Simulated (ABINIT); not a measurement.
# Ca2Pb (Fm-3m): a self-consistent loop beyond G0W0, cycle by cycle

Aim: iterate the self-energy on Ca2Pb (Fm-3m) and follow the gap from cycle to cycle.

Main program and level: ABINIT 10.8.3; LDA and many-body steps on it, plane waves.

## 1. Starting point

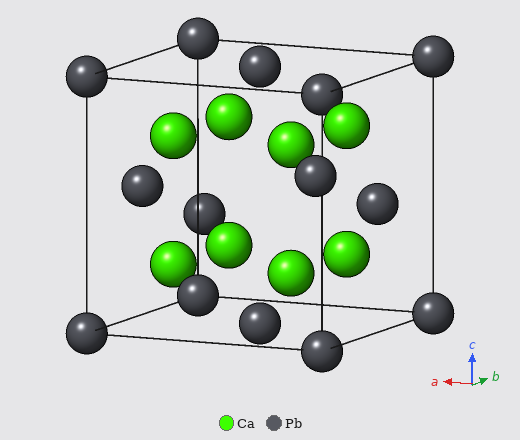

The starting structure, seen from a free direction (calcium green, lead dark grey). This picture shows the conventional cell, with its axes. Some periodic images of atoms are drawn too.

The cell and positions are those that the Materials Project relaxed with its own functionals (PBE, PBE+U or r2SCAN), kept fixed. Spin-orbit coupling is left out unless a step names it.

## 2. Empty states on the mesh, 2×2×2 mesh, 72 bands

This step: ABINIT 10.8.3; DFT, LDA, plane waves, norm-conserving pseudopotentials.

The sums over transitions need many empty states on a uniform mesh; this step solves for them.

Contents of run.abi:

```
acell 3*1.0 Angstrom
rprim 
  0.000000000000 3.801573480000 3.801573480000
  3.801573480000 0.000000000000 3.801573480000
  3.801573480000 3.801573480000 0.000000000000
ntypat 2
znucl 20 82
natom 3
typat 1 1 2
xred 
  0.750000000000 0.750000000000 0.750000000000
  0.250000000000 0.250000000000 0.250000000000
  0.000000000000 0.000000000000 0.000000000000
pp_dirpath "pseudos"
pseudos "Ca.upf, Pb.upf"
ecut 32
ngkpt 2 2 2
nshiftk 1
shiftk 0 0 0
kptopt 1
chksymbreak 0
iscf -2
irdden 1
istwfk *1
nband 72
nbdbuf 6
tolwfr 1e-09
nstep 60
prtvol 0
indata_prefix "in"
outdata_prefix "out"
tmpdata_prefix "tmp"
```

On the command line:

```sh
$ OMP_NUM_THREADS=1 mpirun -n 4 abinit run.abi > log
```

Numbers of over 12 decimals in the logs are rounded to 6 here.

The log of the run:

```text
.Version 10.8.3 of ABINIT. v10.8.2 released Aug 2026.

 Symmetries : space group Fm -3 m (#225); Bravais cF (face-center cubic)
[... echo of the input left out ...]
== DATASET  1 ==================================================================
-   mpi_nproc: 4, omp_nthreads: 1 (-1 if OMP is not activated)
-    --> not optimal distribution: autoparal keyword recommended in input file <--

--- !DatasetInfo
iteration_state: {dtset: 1, }
dimensions: {natom: 3, nkpt: 3, mband: 72, nsppol: 1, nspinor: 1, nspden: 1, mpw: 6434, }
cutoff_energies: {ecut:  32.0, pawecutdg:  -1.0, }
[...]
0.96194    0.97678    0.97678    0.97678    0.98307    0.98307    0.98307    0.98782
   0.98782    0.98782    1.03201    1.05343    1.09515    1.09838    1.10824    1.10824
 prteigrs : prtvol=0 or 1, do not print more k-points.

== END DATASET(S) ==============================================================
================================================================================

 -outvars: echo values of variables after computation  --------
            nband          72
             nkpt           3
          spgroup         225
 [... the other variables as echoed above ...]

 Calculation completed.
```

Run time: 14 s. Hardware: 4 MPI ranks of Intel Xeon Platinum 8488C (Sapphire Rapids), shared host; peak memory 0.35 GiB.

This step gave:

- gap: 0.6748 eV
- k of the valence top: 0.5, 0, 0
- k of the conduction bottom: 0.5, 0.5, 0
- least direct gap: 0.7249 eV
- k points computed: 3
- lowest point of the top converged band, above the valence top: 22.42 eV

On this mesh the gap is 0.675 eV.

The density comes from a self-consistent run that is not shown.

## 3. Screening, 2×2×2 mesh, 66 bands, screening to 87.1 eV

The RPA dielectric matrix is built and inverted for each q.

This step: RPA screening on LDA, plane waves, norm-conserving pseudopotentials.

Changes to run.abi since step 2:

```diff
@@ -21,10 +21,11 @@
 chksymbreak 0
-iscf -2
-irdden 1
 istwfk *1
-nband 72
-nbdbuf 6
-tolwfr 1e-09
-nstep 60
-prtvol 0
+occopt 1
+irdwfk 1
+optdriver 3
+nband 66
+ecuteps 3.2
+inclvkb 2
+awtr 1
+symchi 1
 indata_prefix "in"
```

The log of the run:

```text
.Version 10.8.3 of ABINIT. v10.8.2 released Aug 2026.

 Symmetries : space group Fm -3 m (#225); Bravais cF (face-center cubic)
[... echo of the input left out ...]
== DATASET  1 ==================================================================
-   mpi_nproc: 4, omp_nthreads: 1 (-1 if OMP is not activated)

--- !DatasetInfo
iteration_state: {dtset: 1, }
dimensions: {natom: 3, nkpt: 3, mband: 66, nsppol: 1, nspinor: 1, nspden: 1, mpw: 6434, }
cutoff_energies: {ecut:  32.0, pawecutdg:  -1.0, }
electrons: {nelect:   4.20000000E+01, charge:   0.00000000E+00, occopt:   1.00000000E+00, tsmear:   1.00000000E-02, }

 SCREENING: Calculation of the susceptibility and dielectric matrices

 Based on a program developped by R.W. Godby, V. Olevano, G. Onida, and L. Reining.
 Incorporated in ABINIT by V. Olevano, G.-M. Rignanese, and M. Torrent.
.Using double precision arithmetic ; gwpc =  8

[... cell and pseudopotentials left out ...]
--------------------------------------------------------------------------------

 ==== K-mesh for the wavefunctions ====
 Number of points in the irreducible wedge :     3
[... list of points left out ...]
 Together with 48 symmetry operations and time-reversal symmetry
 yields     8 points in the full Brillouin Zone.

 ==== Q-mesh for the screening function ====
 Number of points in the irreducible wedge :     3
[... list of points left out ...]
 Together with 48 symmetry operations and time-reversal symmetry
 yields     8 points in the full Brillouin Zone.

 setmesh: FFT mesh size selected  =    36x   36x   36
          total number of points  =        46656

 vcoul_init : cutoff-mode = AUXILIARY_FUNCTION
 q-points for optical limit:   1
     1)      0.000010    0.000020    0.000030

- screening: taking advantage of time-reversal symmetry
- Maximum band index for partially occupied states nbvw = 21
- Remaining bands to be divided among processors   nbcw = 45
- Number of bands treated by each node ~11

 Number of electrons calculated from density =   42.0000; Expected =   42.0000
 average of density, n =  0.056641
 r_s =    1.6153
 omega_plasma =   22.9574 [eV]

 calculating chi0 at frequencies [eV] :
  1    0.000000E+00    0.000000E+00
  2    0.000000E+00    2.295736E+01

--------------------------------------------------------------------------------
  q-point number  1        q = ( 0.000000, 0.000000, 0.000000) [r.l.u.]
--------------------------------------------------------------------------------
[... chi0 elements left out ...]
 For q-point:  0.000010 0.000020 0.000030
  dielectric constant =  56.0502
  dielectric constant without local fields =  73.1616

  Average fulfillment of the sum rule on Im[epsilon] for q-point    1 :     38.68  [%]
[... wings left out ...]
  q-point number  2        q = ( 0.500000, 0.000000, 0.000000) [r.l.u.]
--------------------------------------------------------------------------------
[... chi0 elements left out ...]
  Average fulfillment of the sum rule on Im[epsilon] for q-point    2 :     45.48  [%]

 [... 1 further q-points ...]
```

Elapsed: 6.7 s, on 4 MPI ranks; peak memory 0.79 GiB.

This step gave:

```yaml
eps_infinity_with_local_fields_on_this_mesh_along_the_program_s_q_direction: 56.05
the_same_without_local_fields: 73.16
plasma_frequency: 22.96 eV
plane_waves_in_the_screening_matrix: 181
```

Local fields lower ε∞ by 23 %. On a Γ-centred mesh this coarse the value itself is usually too large, while a short band sum pulls it down.

## 4. G0W0

The self-energy is evaluated for the states that the input lists, and the levels follow from it, in one-shot runs by the linearised quasiparticle equation.

This step: G0W0 on LDA, plane waves, norm-conserving pseudopotentials.

Changes to run.abi since step 3:

```diff
@@ -24,8 +24,19 @@
 irdwfk 1
-optdriver 3
+optdriver 4
 nband 66
+gwcalctyp 0
+ecutsigx 32
+symsigma 1
+nkptgw 3
+kptgw 
+  0.5000000000 0.0000000000 0.0000000000
+  0.5000000000 0.5000000000 0.0000000000
+  0.0000000000 0.0000000000 0.0000000000
+bdgw 
+  20 24
+  20 23
+  19 24
 ecuteps 3.2
-inclvkb 2
-awtr 1
-symchi 1
+irdscr 1
+ppmodel 1
 indata_prefix "in"
```

The log of the run:

```text
.Version 10.8.3 of ABINIT. v10.8.2 released Aug 2026.

 Symmetries : space group Fm -3 m (#225); Bravais cF (face-center cubic)
[... echo of the input left out ...]
== DATASET  1 ==================================================================
-   mpi_nproc: 4, omp_nthreads: 1 (-1 if OMP is not activated)

--- !DatasetInfo
iteration_state: {dtset: 1, }
dimensions: {natom: 3, nkpt: 3, mband: 66, nsppol: 1, nspinor: 1, nspden: 1, mpw: 6434, }
cutoff_energies: {ecut:  32.0, pawecutdg:  -1.0, }
electrons: {nelect:   4.20000000E+01, charge:   0.00000000E+00, occopt:   1.00000000E+00, tsmear:   1.00000000E-02, }

 SIGMA: Calculation of the GW corrections

 Based on a program developped by R.W. Godby, V. Olevano, G. Onida, and L. Reining.
 Incorporated in ABINIT by V. Olevano, G.-M. Rignanese, and M. Torrent.
.Using double precision arithmetic ; gwpc =  8

[... cell and pseudopotentials left out ...]
--------------------------------------------------------------------------------

 ==== K-mesh for the wavefunctions ====
 Number of points in the irreducible wedge :     3
[... list of points left out ...]
 Together with 48 symmetry operations and time-reversal symmetry
 yields     8 points in the full Brillouin Zone.

 ==== Q-mesh for screening function ====
 Number of points in the irreducible wedge :     3
[... list of points left out ...]
 Together with 48 symmetry operations and time-reversal symmetry
 yields     8 points in the full Brillouin Zone.

 vcoul_init : cutoff-mode = AUXILIARY_FUNCTION
 q-points for optical limit:   1
     1)      0.000010    0.000020    0.000030
 setmesh: FFT mesh size selected  =    54x   54x   54
          total number of points  =       157464

 Number of electrons calculated from density =   42.0000; Expected =   42.0000
 average of density, n =  0.056641
 r_s =    1.6153
 omega_plasma =   22.9574 [eV]

 === KS Band Gaps ===
  >>>> For spin  1
   Minimum direct gap =   0.7250 [eV], located at k-point      :   0.5000  0.5000  0.0000
   Fundamental gap    =   0.6749 [eV], Top of valence bands at :   0.5000  0.0000  0.0000
                                       Bottom of conduction at :   0.5000  0.5000  0.0000
 SIGMA fundamental parameters:
 PLASMON POLE MODEL  1
 number of plane-waves for SigmaX                 6375
 number of plane-waves for SigmaC and W            181
 number of plane-waves for wavefunctions          6375
 number of bands                                    66
 number of independent spin polarizations            1
 number of spinorial components                      1
 number of k-points in IBZ                           3
 number of q-points in IBZ                           3
 number of symmetry operations                      48
 number of k-points in BZ                            8
 number of q-points in BZ                            8
 number of frequencies for dSigma/dE                 9
 frequency step for dSigma/dE [eV]                0.25
 number of omega for Sigma on real axis              0
 max omega for Sigma on real axis  [eV]           0.00
 zcut for avoiding poles [eV]                     0.10

 EPSILON^-1 parameters (SCR file):
 dimension of the eps^-1 matrix on file            181
 dimension of the eps^-1 matrix used               181
 number of plane-waves for wavefunctions          6375
 number of bands                                    66
 number of q-points in IBZ                           3
 number of frequencies                               2
 number of real frequencies                          1
 number of imag frequencies                          1

 matrix elements of self-energy operator (all in [eV])

 Perturbative Calculation

--- !SelfEnergy_ee
iteration_state: {dtset: 1, }
kpoint     : [   0.500,    0.000,    0.000, ]
spin       : 1
KS_gap     :    2.087
QP_gap     :    2.420
Delta_QP_KS:    0.334
data: !SigmaeeData |
     Band     E0 <VxcDFT>   SigX SigC(E0)      Z dSigC/dE  Sig(E)    E-E0       E
       20   4.456 -10.927 -11.589   1.252   0.785  -0.274 -10.464   0.463   4.919
       21   4.456 -10.927 -11.589   1.252   0.785  -0.274 -10.464   0.463   4.919
       22   6.543  -9.351  -4.699  -3.625   0.776  -0.289  -8.554   0.797   7.339
       23   6.712 -10.739  -5.197  -4.024   0.764  -0.309  -9.580   1.159   7.871
       24   6.712 -10.739  -5.197  -4.024   0.764  -0.309  -9.580   1.159   7.871

--- !SelfEnergy_ee
iteration_state: {dtset: 1, }
kpoint     : [   0.500,    0.500,    0.000, ]
spin       : 1
KS_gap     :    0.725
QP_gap     :    1.090
Delta_QP_KS:    0.365
data: !SigmaeeData |
     Band     E0 <VxcDFT>   SigX SigC(E0)      Z dSigC/dE  Sig(E)    E-E0       E
       20   4.406 -10.333 -11.452   1.405   0.787  -0.270 -10.107   0.226   4.632
[...]
--- !SelfEnergy_ee
iteration_state: {dtset: 1, }
kpoint     : [   0.000,    0.000,    0.000, ]
spin       : 1
KS_gap     :    1.113
QP_gap     :    1.374
Delta_QP_KS:    0.261
data: !SigmaeeData |
     Band     E0 <VxcDFT>   SigX SigC(E0)      Z dSigC/dE  Sig(E)    E-E0       E
[...]
22   5.354  -9.002  -4.784  -3.218   0.794  -0.260  -8.209   0.793   6.147
       23   6.275 -11.800  -5.818  -4.095   0.764  -0.308 -10.357   1.442   7.717
       24   6.275 -11.800  -5.818  -4.095   0.764  -0.308 -10.357   1.442   7.717

 New Fermi energy :        1.955308E-01 Ha ,    5.320665E+00 eV

 === QP Band Gaps ===
  >>>> For spin  1
   Minimum direct gap =   1.0902 [eV], located at k-point      :   0.5000  0.5000  0.0000
   Fundamental gap    =   0.8027 [eV], Top of valence bands at :   0.5000  0.0000  0.0000
                                       Bottom of conduction at :   0.5000  0.5000  0.0000

== END DATASET(S) ==============================================================
================================================================================

 -outvars: echo values of variables after computation  --------
           etotal      0.0000000000E+00
            nband          66
             nkpt           3
          spgroup         225
 [... the other variables as echoed above ...]

 Calculation completed.
```

Wall time 5.7 s (4 MPI ranks); peak memory 0.88 GiB.

Numbers from this step:

```
G0W0 gap on the points computed              : 0.8030 eV
starting gap on the mesh                     : 0.6748 eV
k of the valence top                         : 0.5, 0, 0
k of the conduction bottom                   : 0.5, 0.5, 0
Z at the valence top                         : 0.785
Z at the conduction bottom                   : 0.788
least direct G0W0 gap on the computed points : 1.090 eV
```

The gap on the mesh goes from 0.67 eV to 0.80 eV, a correction of +0.13 eV.

## 5. Self-consistent COHSEX, cycle 1

This step: self-consistent COHSEX on LDA, plane waves, norm-conserving pseudopotentials.

Changes to run.abi since step 4:

```diff
@@ -26,17 +26,17 @@
 nband 66
-gwcalctyp 0
+gwcalctyp 27
 ecutsigx 32
-symsigma 1
+symsigma 0
 nkptgw 3
 kptgw 
+  0.0000000000 0.0000000000 0.0000000000
   0.5000000000 0.0000000000 0.0000000000
   0.5000000000 0.5000000000 0.0000000000
-  0.0000000000 0.0000000000 0.0000000000
 bdgw 
-  20 24
-  20 23
-  19 24
+  18 30
+  18 30
+  18 30
 ecuteps 3.2
 irdscr 1
-ppmodel 1
+rhoqpmix 0.3
 indata_prefix "in"
```

The log of the run:

```text
.Version 10.8.3 of ABINIT. v10.8.2 released Aug 2026.

 Symmetries : space group Fm -3 m (#225); Bravais cF (face-center cubic)
[... echo of the input left out ...]
== DATASET  1 ==================================================================
-   mpi_nproc: 4, omp_nthreads: 1 (-1 if OMP is not activated)

--- !DatasetInfo
iteration_state: {dtset: 1, }
dimensions: {natom: 3, nkpt: 3, mband: 66, nsppol: 1, nspinor: 1, nspden: 1, mpw: 6434, }
cutoff_energies: {ecut:  32.0, pawecutdg:  -1.0, }
electrons: {nelect:   4.20000000E+01, charge:   0.00000000E+00, occopt:   1.00000000E+00, tsmear:   1.00000000E-02, }

 SIGMA: Calculation of the GW corrections

 Based on a program developped by R.W. Godby, V. Olevano, G. Onida, and L. Reining.
 Incorporated in ABINIT by V. Olevano, G.-M. Rignanese, and M. Torrent.
.Using double precision arithmetic ; gwpc =  8

[... cell and pseudopotentials left out ...]
--------------------------------------------------------------------------------

 ==== K-mesh for the wavefunctions ====
 Number of points in the irreducible wedge :     3
[... list of points left out ...]
 Together with 48 symmetry operations and time-reversal symmetry
 yields     8 points in the full Brillouin Zone.

 ==== Q-mesh for screening function ====
 Number of points in the irreducible wedge :     3
[... list of points left out ...]
 Together with 48 symmetry operations and time-reversal symmetry
 yields     8 points in the full Brillouin Zone.

 vcoul_init : cutoff-mode = AUXILIARY_FUNCTION
 q-points for optical limit:   1
     1)      0.000010    0.000020    0.000030
 setmesh: FFT mesh size selected  =    54x   54x   54
          total number of points  =       157464

 Number of electrons calculated from density =   42.0000; Expected =   42.0000
[...]
--- !SelfEnergy_ee
iteration_state: {dtset: 1, }
kpoint     : [   0.500,    0.000,    0.000, ]
spin       : 1
KS_gap     :    2.087
QP_gap     :    2.722
Delta_QP_KS:    0.635
data: !SigmaeeData |
     Band     E_DFT   <VxcDFT>   E(N-1)  <Hhartree>   SigX  SigC[E(N-1)]    Z     dSigC/dE  Sig[E(N)]  DeltaE  E(N)_pert E(N)_diago
[...]
--- !SelfEnergy_ee
iteration_state: {dtset: 1, }
kpoint     : [   0.500,    0.500,    0.000, ]
spin       : 1
KS_gap     :    0.725
QP_gap     :    1.477
Delta_QP_KS:    0.752
data: !SigmaeeData |
     Band     E_DFT   <VxcDFT>   E(N-1)  <Hhartree>   SigX  SigC[E(N-1)]    Z     dSigC/dE  Sig[E(N)]  DeltaE  E(N)_pert E(N)_diago
[...]
29     9.032   -15.685     9.032    24.717    -7.856    -6.869     1.000     0.000   -14.726     0.960     9.991     9.991
       30     9.572   -15.840     9.572    25.412    -7.828    -6.952     1.000     0.000   -14.781     1.059    10.631    10.640

 New Fermi energy :        1.440617E-01 Ha ,    3.920118E+00 eV

 === QP Band Gaps ===
  >>>> For spin  1
   Minimum direct gap =   1.4907 [eV], located at k-point      :   0.5000  0.5000  0.0000
   Fundamental gap    =   1.2326 [eV], Top of valence bands at :   0.5000  0.0000  0.0000
                                       Bottom of conduction at :   0.5000  0.5000  0.0000

 writing QP data on file : out_QPS

 Convergence of QP corrections
 >>>>> For spin  1 <<<<<
.  kptgw no:  1; Maximum DeltaE = (   0.000   0.000) for band index:  1
.  kptgw no:  2; Maximum DeltaE = (   0.000   0.000) for band index:  2
.  kptgw no:  3; Maximum DeltaE = (  -0.216   0.000) for band index:  2

== END DATASET(S) ==============================================================
================================================================================

 -outvars: echo values of variables after computation  --------
           etotal      0.0000000000E+00
            nband          66
             nkpt           3
          spgroup         225
 [... the other variables as echoed above ...]

 Calculation completed.
```

The job ended after 10 s (4 MPI ranks; peak memory 1.2 GiB).

Numbers from this step:

| Property | Result |
| --- | --- |
| quasiparticle gap on the points computed | 1.232 eV |
| gap of the density functional on the mesh | 0.6748 eV |
| k of the valence top | 0.5, 0, 0 |
| k of the conduction bottom | 0.5, 0.5, 0 |
| Z at the valence top | 1 |
| Z at the conduction bottom | 1 |
| least direct quasiparticle gap on the computed points | 1.490 eV |

Against G0W0 in ABINIT (2×2×2 mesh, 66 bands, screening to 87.1 eV, Godby-Needs plasmon pole), the gap moves by +0.429 eV.

[end of part 1 of 3]

[Paths, hosts, dates, memory and timing lines, banners, echoed tables and standing remarks are left out of the program output.]

[Logs are printed without paths, hosts, clocks, repeated set-up lines and the standing remarks that a program may print on its own settings, such as how far it seeks lower states.]

[Runs of the session that timed out or met a known fault of the program may be left out.]

[Hosts, paths, dates, database ids (printed as entryN), source tags and the programs' standing remarks are cut or masked in the printed files.]

[G0W0 gaps are taken among the corrected bands and points alone; a level outside them can change the order at an edge.]

[Where the unnamed code stands beside ABINIT at settings called matched, ABINIT's density can come from a denser mesh and the files from another edition; pairs whose starting gaps differed by over 0.03 eV were left out, so agreement reads better than it is.]
